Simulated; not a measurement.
**Cl₂FH₃O₃W: single points with varied inputs**

How do the results and run time of Cl₂FH₃O₃W respond when the settings are drawn wide?

Program: an electronic-structure code, Gaussian basis. Level of theory: the settings change from run to run. These are calculated values, not measurements.

### Step 1. The geometry

The geometry comes from an earlier relaxation with PBE0-D4 in a triple-zeta def2 set; it is a stationary point, not always the lowest conformer. W takes a core potential in def2 sets; no spin-orbit term is included.

SMILES `[OH][W]([OH])([OH])([F])([Cl])[Cl]`, 10 atoms, charge 0, spin multiplicity 1.

Atoms are counted from 1 here; the program's logs count them from 0.

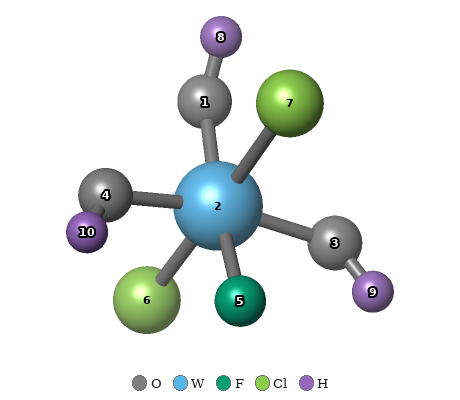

The structure; oxygen grey, tungsten blue, fluorine teal, chlorine green, hydrogen purple; atoms are numbered from 1 in the order of the file.

### Step 2. HF/def2-SVPD

Set apart from the defaults: multiplicity 3.

The input, in.yaml:

```yaml
crystal:
  periodic: [false, false, false]
  atoms:
    - {symbol: O, position_ang: [-0.958758, -1.576696, -0.203404]}
    - {symbol: W, position_ang: [-0.096309, 0.030314, 0.082229]}
    - {symbol: O, position_ang: [0.978076, -0.517945, 1.502661]}
    - {symbol: O, position_ang: [-0.922166, 0.996563, -1.280427]}
    - {symbol: F, position_ang: [0.979062, 1.588307, 0.195840]}
    - {symbol: Cl, position_ang: [-1.716815, 0.726309, 1.567408]}
    - {symbol: Cl, position_ang: [1.506471, -0.776024, -1.450862]}
    - {symbol: H, position_ang: [-0.777160, -2.346632, -0.746186]}
    - {symbol: H, position_ang: [1.687513, -0.005501, 1.899875]}
    - {symbol: H, position_ang: [-0.679916, 1.881316, -1.567143]}
basis:
  gaussian: {orbitals: def2-SVPD}
magnetization: {spin_polarized: true, initial_magnetization: 2}
hamiltonian: {xc: {name: HF}}
output: {forces: true}
```

On the command line:

```console
$ dft run in.yaml --threads 2 --pin off --events-out ev --progress --plain --max-ram 20480MiB --backend cpu
```

Log (excerpt; [...] marks lines left out):

```text
Functional definition: HF
  name "HF"
  cite "Fock, Z. Phys. 61, 126 (1930) doi:10.1007/BF01340294"
  parent pbe
[...]
1931 factors; integrals over basis functions are off by at most 9.5e-4 eV
[...]
mean field -35666.56354683 eV, -1310.7220346811 hartree, gradient 1.0e-7 eV, S^2 2.018005; 8 other end points of the search recorded, 0 dependent functions left out
[...]
reference -35666.56354683 eV, -1310.7220346811 hartree; 43, 41 occupied and 162, 164 virtual orbitals, 1931 factors
Total energy: -35666.56354683 eV, -1310.7220346811 hartree
Atom 0 at    -0.958758    -1.576696    -0.203404 Å, force    -0.689535    -3.199891    -1.270181 eV/Å
Atom 1 at    -0.096309     0.030314     0.082229 Å, force    -3.021523     2.027690     3.166225 eV/Å
Atom 2 at     0.978076    -0.517945     1.502661 Å, force     1.622846    -0.035679     0.341811 eV/Å
Atom 3 at    -0.922166     0.996563    -1.280427 Å, force     0.484252     0.871834    -1.325409 eV/Å
Atom 4 at     0.979062     1.588307     0.195840 Å, force     1.490181     1.820149    -0.027013 eV/Å
Atom 5 at    -1.716815     0.726309     1.567408 Å, force    -0.756895     0.362552     0.714136 eV/Å
Atom 6 at     1.506471    -0.776024    -1.450862 Å, force     2.494601    -1.147681    -2.327845 eV/Å
Atom 7 at    -0.777160    -2.346632    -0.746186 Å, force    -0.378067     0.682836     0.629461 eV/Å
Atom 8 at     1.687513    -0.005501     1.899875 Å, force    -0.833984    -0.522706    -0.259409 eV/Å
Atom 9 at    -0.679916     1.881316    -1.567143 Å, force    -0.411876    -0.859104     0.358223 eV/Å
Dipole moment:     1.009980    -0.557680    -0.993032 e Å
```

Wall time 3.2 min (2 threads of AMD EPYC 7R13, shared host); peak memory 1.1 GiB.

Largest force 4.823 eV/Å, dipole 7.31 D, ⟨S²⟩ 2.018.

### Step 3. HF/def2-mTZVPP

Options: density fitting with def2-universal-jkfit.

Changes to in.yaml since step 2:

```diff
@@ -14,5 +14,3 @@
 basis:
-  gaussian: {orbitals: def2-SVPD}
-magnetization: {spin_polarized: true, initial_magnetization: 2}
+  gaussian: {orbitals: def2-mTZVPP, fitting: {mean_field: def2-universal-jkfit}}
 hamiltonian: {xc: {name: HF}}
-output: {forces: true}
```

The command is unchanged.

Log:

```text
Functional definition: HF
  name "HF"
  cite "Fock, Z. Phys. 61, 126 (1930) doi:10.1007/BF01340294"
  parent pbe
  exchange = exact_x
  correlation = 0
845 factors; integrals over basis functions are off by at most 1.6e0 eV
mean field evaluation 1: about -35675.7345 eV, gradient 7.8e1 eV
mean field evaluation 2: about -35672.2921 eV, gradient 9.2e1 eV
mean field evaluation 4: about -35686.4060 eV, gradient 2.5e0 eV
mean field evaluation 8: about -35686.4257 eV, gradient 1.3e-5 eV
mean field -35686.42565300 eV, -1311.4519536198 hartree, gradient 1.3e-5 eV, S^2 0.000000; 0 other end points of the search recorded, 0 dependent functions left out
reference -35686.42565300 eV, -1311.4519536198 hartree; 42, 42 occupied and 159, 159 virtual orbitals, 845 factors
Total energy: -35686.42565300 eV, -1311.4519536198 hartree
```

Run time: 2.9 s. Hardware: 2 threads of AMD EPYC 7R13, shared host.

### Step 4. RPBE/def2-mTZVP

Options: a point charge of 0.50 e beside it.

Changes to in.yaml since step 3:

```diff
@@ -14,3 +14,3 @@
 basis:
-  gaussian: {orbitals: def2-mTZVPP, fitting: {mean_field: def2-universal-jkfit}}
-hamiltonian: {xc: {name: HF}}
+  gaussian: {orbitals: def2-mTZVP, point_charges: [{charge: 0.50, position_ang: [5.829, 0.698, -0.166]}]}
+hamiltonian: {xc: {name: RPBE}}
```

The command is unchanged.

Log:

```text
Functional definition: RPBE
  name "RPBE"
  cite "Hammer, Hansen & Nørskov, Phys. Rev. B 59, 7413 (1999) doi:10.1103/PhysRevB.59.7413"
  cite "Perdew, Burke & Ernzerhof, Phys. Rev. Lett. 77, 3865 (1996) doi:10.1103/PhysRevLett.77.3865"
  parameter kappa = 0.804
  parameter beta = 0.06672455060314922
  exchange = rpbe_x(kappa = kappa, mu = beta*pi^2/3)
  correlation = pbe_c(beta = beta)
1531 factors; their error is unknown
mean field evaluation 1: about -35764.5197 eV, gradient 1.2e2 eV
mean field evaluation 2: about -35465.9234 eV, gradient 3.6e2 eV
mean field evaluation 4: about -35779.0482 eV, gradient 6.3e1 eV
mean field evaluation 8: about -35786.7727 eV, gradient 2.3e0 eV
mean field evaluation 16: about -35786.7567 eV, gradient 2.2e-2 eV
mean field -35786.75668006 eV, -1315.1390508574 hartree, gradient 5.1e-5 eV, S^2 0.000000; 0 other end points of the search recorded, 0 dependent functions left out
reference -35786.75672758 eV, -1315.1390526035 hartree; 42, 42 occupied and 138, 138 virtual orbitals, 1531 factors
Total energy: -35786.75672758 eV, -1315.1390526035 hartree
```

Run time: 4.3 s. Hardware: 2 threads of AMD EPYC 7R13, shared host.

### Step 5. BHLYP/def2-TZVPP

This run has multiplicity 3, D3(BJ) dispersion.

Changes to in.yaml since step 4:

```diff
@@ -14,3 +14,5 @@
 basis:
-  gaussian: {orbitals: def2-mTZVP, point_charges: [{charge: 0.50, position_ang: [5.829, 0.698, -0.166]}]}
-hamiltonian: {xc: {name: RPBE}}
+  gaussian: {orbitals: def2-TZVPP}
+magnetization: {spin_polarized: true, initial_magnetization: 2}
+hamiltonian: {xc: {name: BHLYP}, dispersion: d3bj}
+output: {forces: true}
```

On the command line:

```console
$ dft run in.yaml --threads 2 --pin off --events-out ev --progress --plain --max-ram 20480MiB --backend cuda --devices 0, --max-vram 18GiB
```

Log (excerpt; [...] marks lines left out):

```text
Functional definition: BHLYP
  name "BHLYP"
  cite "Becke, J. Chem. Phys. 98, 1372 (1993) doi:10.1063/1.464304"
  cite "Becke, Phys. Rev. A 38, 3098 (1988) doi:10.1103/PhysRevA.38.3098"
  cite "Lee, Yang & Parr, Phys. Rev. B 37, 785 (1988) doi:10.1103/PhysRevB.37.785"
[...]
2045 factors; their error is unknown
[...]
mean field -35778.08133944 eV, -1314.8202379698 hartree, gradient 2.1e-6 eV, S^2 2.014782; 12 other end points of the search recorded, 0 dependent functions left out
[...]
reference -35778.08153663 eV, -1314.8202452166 hartree; 43, 41 occupied and 263, 265 virtual orbitals, 2045 factors
Total energy: -35778.61769675 eV, -1314.8399487373 hartree
Atom 0 at    -0.958758    -1.576696    -0.203404 Å, force    -0.817706    -2.926167    -1.033906 eV/Å
Atom 1 at    -0.096309     0.030314     0.082229 Å, force    -0.625005     2.770313     1.934154 eV/Å
Atom 2 at     0.978076    -0.517945     1.502661 Å, force     0.836269    -0.084879     0.121749 eV/Å
Atom 3 at    -0.922166     0.996563    -1.280427 Å, force     0.263673     0.371549    -0.716714 eV/Å
Atom 4 at     0.979062     1.588307     0.195840 Å, force     0.955445     1.427141     0.124220 eV/Å
Atom 5 at    -1.716815     0.726309     1.567408 Å, force    -0.548216     0.097252     0.427297 eV/Å
Atom 6 at     1.506471    -0.776024    -1.450862 Å, force     0.968904    -0.925150    -1.165078 eV/Å
Atom 7 at    -0.777160    -2.346632    -0.746186 Å, force    -0.264742     0.167071     0.271602 eV/Å
Atom 8 at     1.687513    -0.005501     1.899875 Å, force    -0.548984    -0.317329    -0.222635 eV/Å
Atom 9 at    -0.679916     1.881316    -1.567143 Å, force    -0.219636    -0.579802     0.259311 eV/Å
Dipole moment:     0.548498    -0.476246    -0.633632 e Å
```

It took 17 s on 1 × H100 (card shared with other runs) with 2 threads of AMD EPYC 7R13, shared host; peak host memory 1.1 GiB.

Largest force 3.436 eV/Å, dipole 4.63 D, ⟨S²⟩ 2.015.

### Step 6. RPA/def2-TZVPD

Set apart from the defaults: the search for lower states set to full.

Changes to in.yaml since step 5:

```diff
@@ -14,5 +14,5 @@
 basis:
-  gaussian: {orbitals: def2-TZVPP}
-magnetization: {spin_polarized: true, initial_magnetization: 2}
-hamiltonian: {xc: {name: BHLYP}, dispersion: d3bj}
-output: {forces: true}
+  gaussian: {orbitals: def2-TZVPD}
+hamiltonian: {xc: {name: HSE06}}
+correlation: {method: rpa}
+scf: {lower_state_search: full}
```

Same command.

Log (excerpt; [...] marks lines left out):

```text
Functional definition: HSE06
  name "HSE06"
  cite "Heyd, Scuseria & Ernzerhof, J. Chem. Phys. 118, 8207 (2003) doi:10.1063/1.1564060"
  cite "Krukau, Vydrov, Izmaylov & Scuseria, J. Chem. Phys. 125, 224106 (2006) doi:10.1063/1.2404663"
  cite "Heyd & Scuseria, J. Chem. Phys. 120, 7274 (2004) doi:10.1063/1.1668634"
  cite "Ernzerhof & Perdew, J. Chem. Phys. 109, 3313 (1998) doi:10.1063/1.476928"
  cite "Perdew, Burke & Ernzerhof, Phys. Rev. Lett. 77, 3865 (1996) doi:10.1103/PhysRevLett.77.3865"
  parent pbe
[...]
  # The whole range is PBE's own exchange, as in plane waves. The composition of these papers is wPBEh.
[...]
2142 factors; integrals over basis functions are off by at most 9.8e-4 eV
162 factors; integrals over basis functions are off by at most 2.4e-6 eV
[...]
mean field -35771.18322967 eV, -1314.5667371114 hartree, gradient 2.0e-6 eV, S^2 0.000000; 5 other end points of the search recorded, 0 dependent functions left out
14 core orbitals not correlated: weight in the atoms' cores, before any rotation towards them, 1.000 or more for the frozen orbitals, at most 0.000 for the correlated occupied ones
reference -35686.50371130 eV, -1311.4548222093 hartree; 28, 28 occupied and 280, 280 virtual orbitals, 2142 factors
Total energy: -35754.96809945 eV, -1313.9708420668 hartree
```

Run time: 9 s. Hardware: 1 × H100 (card shared with other runs) with 2 threads of AMD EPYC 7R13, shared host; peak host memory 1.6 GiB.

(Continued in part 2 of 2.)
